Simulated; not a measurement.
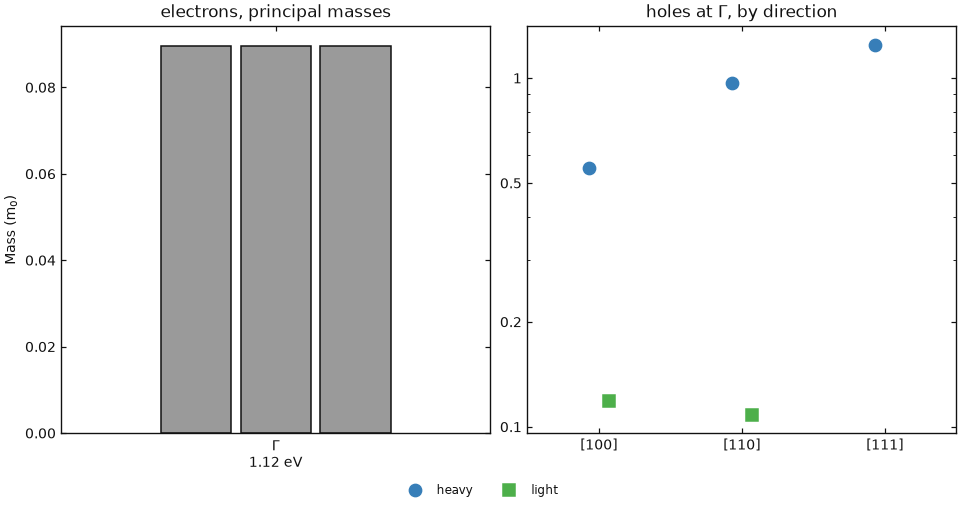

Effective masses at the band extrema of zincblende ZnSe, space group F-43m, 2 atoms in the primitive cell, in a cell relaxed beforehand (cubic a = 5.633 Å), in units of the free-electron mass, from finite differences of the levels. Left, the three principal masses of each conduction valley, with its energy above the valence top; right, the masses of the bands that meet at the valence top. The light hole along [111] is left out. Each mass comes from the mean inverse mass of a pair of spin states, which spin-orbit coupling splits away from the extremum where the crystal has no centre of inversion.

Method: PBEsol, all-electron LAPW, spin-orbit coupling, no magnetisation, 8×8×8 k mesh.

Hole masses: heavy 0.553 and light 0.118 along [100], heavy 1.25 along [111].

> Estimate the light-hole mass along [111] from the Luttinger form.

Along [100] the inverse masses are γ1 ∓ 2γ2, so γ1 = 5.13 and γ2 = 1.66. Along [111] they are γ1 ∓ 2γ3 and add up to 2γ1, which gives a light mass of 0.106. The run gives 0.106, and γ3 = 2.16.

> What are the masses of the lowest valley?

It lies at Γ, 1.12 eV above the valence top, and is isotropic with m* = 0.0896.

Not shown: a further valence band at Γ, 0.387 eV under the top.

LDA, GGA and most meta-GGA functionals understate gaps. An understated gap makes light masses too light.

A run of the calculation behind this (2 atoms in its input) took 28 s on one thread of Intel Xeon 6975P-C (Granite Rapids), with a peak memory of 0.48 GiB. The command was `dft run input.yaml --threads 1 --pin off --max-ram 3072MiB --backend cpu --events-out ev --progress --plain --runs-dir out`. The host was shared, so the time is rough. The program was a development build.
